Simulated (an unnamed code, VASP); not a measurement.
## HgBr (Kuzminite): VASP beside the unnamed code

One calculation is typed for both programs; each brings its own data sets and cutoff. How far apart do they land?

Calculated with the unnamed code; plane waves, with VASP 6.6.1 beside it; zone-centre phonons at PBEsol with D3(BJ).

The database entry behind the starting cell is an old determination (1926), so it need not match the best structure at ambient conditions.

## (1) Set-up

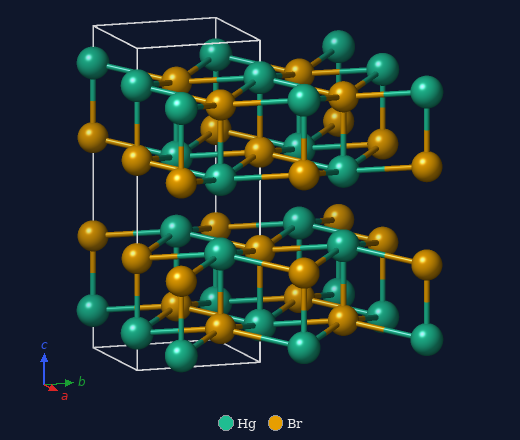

Start, viewed slightly off an axis; mercury teal, bromine orange. 2×2×1 cells are drawn. This picture shows the conventional cell, with its axes. Some periodic images of atoms are drawn too.

## (2) the unnamed code: zone-centre phonons, PBEsol with D3(BJ)

The unnamed code runs on its default PAW (the set named soft_2) files.

Second derivatives magnify differences that forces hide, and they need a tight electronic threshold.

input.yaml reads:

```yaml
crystal:
  lattice:
    - [-2.2270254781, 2.2270254781, 5.5911919538]
    - [2.2270254781, -2.2270254781, 5.5911919538]
    - [2.2270254781, 2.2270254781, -5.5911919538]
  atoms:
    - { symbol: Hg, position: [0.8844463056, 0.8844463056, 0.0] }
    - { symbol: Hg, position: [0.1155536944, 0.1155536944, 0.0] }
    - { symbol: Br, position: [0.6526672306, 0.6526672306, 0.0] }
    - { symbol: Br, position: [0.3473327694, 0.3473327694, 0.0] }
hamiltonian:
  xc: pbesol
  pseudopotentials: { kind: paw }
  dispersion: d3bj
kpoints:
  mp_grid: { grid: [6, 6, 6] }
scf:
  occupations: { method: gaussian, width: 0.03 }
phonons:
  method: dfpt
  qpoints: [[0, 0, 0]]
```

Started as:

```bash
dft run input.yaml --threads 4 --pin off --max-ram 9216MiB --backend cpu --events-out ev --progress --plain --runs-dir out
```

Numbers of over 12 decimals in the logs are rounded to 6 here.

The log of the run:

```text
zone centre: on kpoints.mp_grid the ground state, and the responses unless they are solved on pairs of k-points, stand on 46 of the mesh's 216 k-points, reduced under 4 symmetry operations, with k and −k counted as one. Each operation leaves every solved displacement unchanged or reverses it
Engine: dft, x86_64-unknown-linux-gnu
Pseudopotentials: kind: paw
Pseudopotential: Hg, paw, valence charge 20, recommended cutoff 420 eV (normal), Hg.paw
Pseudopotential: Br, paw, valence charge 7, recommended cutoff 420 eV (normal), Br.paw
Functional definition: PBEsol
  exchange = pbesol_x
  correlation = pbesol_c
Crystal: 4 atoms, lattice volume = 110.921 Å³
Basis set: ecut = 420 eV, 2155 PW (Γ), exchange–correlation on 90×90×90 points (8 copies of the dense FFT grid, shifted against one another)
Bands: 33, of which v1, the nominal top of the filled ones, is band 27 counted from 1 (26 counted from 0)
Symmetry: 16 space group operations
k-points: 46 of 216 (irreducible under 4 space group operations, time reversal used)
Non-local potential: Hg, projectors of the file, l = 0: 3, l = 1: 2, l = 2: 2, l = 3: 1
Non-local potential: Br, projectors of the file, l = 0: 2, l = 1: 2, l = 2: 2
PAW form: soft (Blöchl's): semilocal exchange-correlation on the pseudo side does not see the compensation charge
PAW frozen core: Hg, regenerated for the run's functional, and the local potential with it (the file was generated under x = pbe(κ = 0.804, μ = 0.219515), c = pbe(β = 0.066725))
PAW frozen core: Br, regenerated for the run's functional, and the local potential with it (the file was generated under x = pbe(κ = 0.804, μ = 0.219515), c = pbe(β = 0.066725))
PAW one-centre angular grid: Hg, 590 points (default); XC on 64 Gauss nodes
PAW one-centre angular grid: Br, 110 points (default); XC on 64 Gauss nodes
Initial density: superposition of atomic densities (neutral atoms: chi_scale 0, normalization atom), corrected by the library's trained network
Initial wavefunctions: pseudopotential atomic-orbital guess
Functional: x = pbesol(κ = 0.804, μ = 0.123457), c = pbesol(β = 0.046)
SCF iter   1: F=—  HF=-32811.687317 eV  |F-HF|=—  |Δ(HF+E_count)|=         —  Δρ=2.68e-3  dr2=1.11e-2  ethr=1.77e-3  ⟨swp⟩=7.1  Hψ=6757  notcnv=0  defer=2
preconditioner: auto → Resta (q_TF=auto, 2.420 Å⁻¹)  ε∞=5.1  [insulator: Δε(μ)=1.402 eV  Ē_g=10.781 eV  σ=0.030 eV  W_gap=1.00  n_scr=32 (ndim 8)  ℏωp=21.7 eV  f_vac=0.052  D(μ)=0.00/eV (n_scr^D=0)  ε∞_Penn≈5.1]
SCF iter   2: F=—  HF=-32811.686342 eV  |F-HF|=—  |Δ(HF+E_count)|=   9.76e-4  Δρ=1.36e-3  dr2=3.08e-3  ethr=2.06e-5  ⟨swp⟩=2.5  Hψ=3008  notcnv=0  defer=37
SCF iter   3: F=—  HF=-32811.685735 eV  |F-HF|=—  |Δ(HF+E_count)|=   6.06e-4  Δρ=3.10e-4  dr2=1.16e-4  ethr=5.71e-6  ⟨swp⟩=2.0  Hψ=2322  notcnv=0  defer=37
SCF iter   4: F=—  HF=-32811.685759 eV  |F-HF|=—  |Δ(HF+E_count)|=   2.33e-5  Δρ=1.28e-4  dr2=2.46e-5  ethr=2.14e-7  ⟨swp⟩=2.2  Hψ=2111  notcnv=0  defer=37
SCF iter   5: F=—  HF=-32811.685782 eV  |F-HF|=—  |Δ(HF+E_count)|=   2.30e-5  Δρ=2.98e-5  dr2=1.49e-6  ethr=4.55e-8  ⟨swp⟩=2.0  Hψ=2152  notcnv=0  defer=37
SCF iter   6: F=—  HF=-32811.685864 eV  |F-HF|=—  |Δ(HF+E_count)|=   8.25e-5  Δρ=9.05e-6  dr2=1.11e-7  ethr=2.75e-9  ⟨swp⟩=2.0  Hψ=2321  notcnv=0  defer=37
SCF iter   7: F=—  HF=-32811.685864 eV  |F-HF|=—  |Δ(HF+E_count)|=   1.94e-7  Δρ=1.72e-6  dr2=3.08e-9  ethr=2.05e-10  ⟨swp⟩=2.0  Hψ=2245  notcnv=0  defer=37
SCF iter   8: F=—  HF=-32811.685864 eV  |F-HF|=—  |Δ(HF+E_count)|=   5.08e-9  Δρ=4.17e-7  dr2=3.23e-10  ethr=5.71e-12  ⟨swp⟩=2.0  Hψ=2299  notcnv=0  defer=37
SCF iter   9: F=—  HF=-32811.685864 eV  |F-HF|=—  |Δ(HF+E_count)|=  2.76e-10  Δρ=1.12e-7  dr2=2.51e-11  ethr=1.00e-12  ⟨swp⟩=2.0  Hψ=2228  notcnv=0  defer=37
SCF iter  10: F=-32811.685864 eV  HF=-32811.685864 eV  |F-HF|=1.46e-11  |Δ(HF+E_count)|=  1.46e-11  Δρ=3.10e-8  dr2=1.52e-12  ethr=1.00e-12  ⟨swp⟩=10.6  Hψ=8131  notcnv=0
SCF 1 converged in 10 iterations: F = -32811.685864 eV  dr2 = 1.52e-12
  greatest PAW one-centre occupation: 1.000 electrons in one spin orbital (limit 2), on the Hg atom at site 1 (counted from 0), in its partial waves of l = 0
DFPT response loops at Γ: preconditioner auto → Resta (q_TF=auto, 2.420 Å⁻¹)  ε∞=6.5 (no band partly filled); β = 1.00, the filter's whole step (`scf.mixing.beta` (0.50) is not read by the response loops at its default; to damp them type it under 1.00, their step now; it binds the ground state too); Broyden in place of MSR1
SCF converged after 10 iterations
Free energy (F): -32811.685864 eV
Harris-Foulkes:  -32811.685864 eV  (|F-HF|=1.46e-11)
Internal energy: -32811.685864 eV  (E = F + TS)
E sigma→0 (E₀):  -32811.685864 eV
Fermi energy:    7.991774 eV
--- Per-component energies (eV) ---
  E_band       = -1013.695295
  E_kinetic    = 1474.226094
  E_local      = -7243.248892  (includes V_loc(G=0)·N_el)
  E_nonlocal   = 295.259737
  E_hartree    = 3050.732437
  E_xc         = -959.311256
  E_vxc        = -728.985042  (∫ρ·V_xc dr)
  E_paw        = -24008.193770  (= ΣΔE_a)
  E_vpaw       = -912.413937  (= ΣTr[D̂ρ^β])
  E_aug_tail   = 0.001842  (compensation charges beyond the density's cutoff)
  E_ewald      = -5420.844697
  E_disp       = -1.149203  (pairwise vdW)
  E_core_change = 0.841843  (= ΣΔE_core)
  E_smearing   = -0.000000  (= −TS)
  E_closure    = -0.000000  (closes the sum)
  Σ components = -32811.685864   (vs F -32811.685864, Δ=0.00e0)
--- Band table (eV; the first three rows and the last of 46) ---
  k-point 0: bands = [... 23 lower, 5.1150, 5.1150, 5.5434, 5.5434, 9.8981, 13.2504, 13.2504, 13.8660, ... 2 higher]
  k-point 1: bands = [... 23 lower, 4.9361, 5.4177, 6.1063, 6.6613, 10.1429, 11.4331, 12.4591, 14.1725, ... 2 higher]
  k-point 2: bands = [... 23 lower, 4.5670, 5.0828, 5.8786, 6.3866, 10.2210, 12.0533, 12.3424, 13.3933, ... 2 higher]
  k-point 45: bands = [... 23 lower, 4.5660, 5.8517, 5.8517, 6.3174, 9.2665, 12.0040, 13.4176, 14.7102, ... 2 higher]
--- Phonons (Γ-DFPT): 4 representative perturbations + reference, on 46 of 216 k-points (Σ response iterations 12) ---
  k mesh reduced under 4 symmetry operations, with k and −k counted as one. Each operation leaves every solved displacement unchanged or reverses it
  ASR residual: 6.227e-5 → 0.000e0 eV/Å²; symmetrization residual: 4.813e-6 eV/Å²
  pairwise dispersion correction: d3bj (s6 = 1.0, s8 = 2.9491, a1 = 0.4466, a2_bohr = 6.1742), with the weights of each atom's references fixed at the reference crystal's, and the forces and stress that the weights' published response gives there kept as a pressure on the atom's counted neighbours (hamiltonian.dispersion)
  ASR residual per site (eV/Å²): 6.23e-5 6.23e-5 1.11e-5 1.11e-5
  Γ frequencies (cm⁻¹): 0.00 0.00 0.00 34.17 34.17 58.11 58.11 97.61 97.61 124.09 145.34 202.73
  non-analytic LO–TO correction: not included (Born effective charges unavailable; polar crystals: no LO–TO splitting at Γ)
--- Phonons (arbitrary-q DFPT): 1 explicit q-point ---
  q = [0, 0, 0] (of the zone-centre solve; hermiticity 6.67e-7, symmetrization 1.94e-13): -0.00 -0.00 -0.00 34.17 34.17 58.11 58.11 97.61 97.61 124.09 145.34 202.73
  sum rule: each row above includes the acoustic sum rule's correction from the zone centre's row sums; it moved no ω² by more than (0.29 cm⁻¹)²
```

Run time: 20 s. Hardware: 4 threads of Intel Xeon Platinum 8488C (Sapphire Rapids), shared host; peak memory 0.95 GiB; 72 s of CPU time.

Reading the cycles: dr2 is the Hartree energy of the density residual (eV), the measure of convergence; HF is the Harris–Foulkes estimate of the energy, which meets the free energy F at convergence.

[end of part 1 of 2]

[Lines on the potential files, build, host, timing and source positions are cut from VASP's logs without a mark.]

[Logs are printed without paths, hosts, clocks, repeated set-up lines and the standing remarks that a program may print on its own settings, such as how far it seeks lower states.]

[Hosts, paths, dates, database ids (printed as entryN), source tags and the programs' standing remarks are cut or masked in the printed files.]
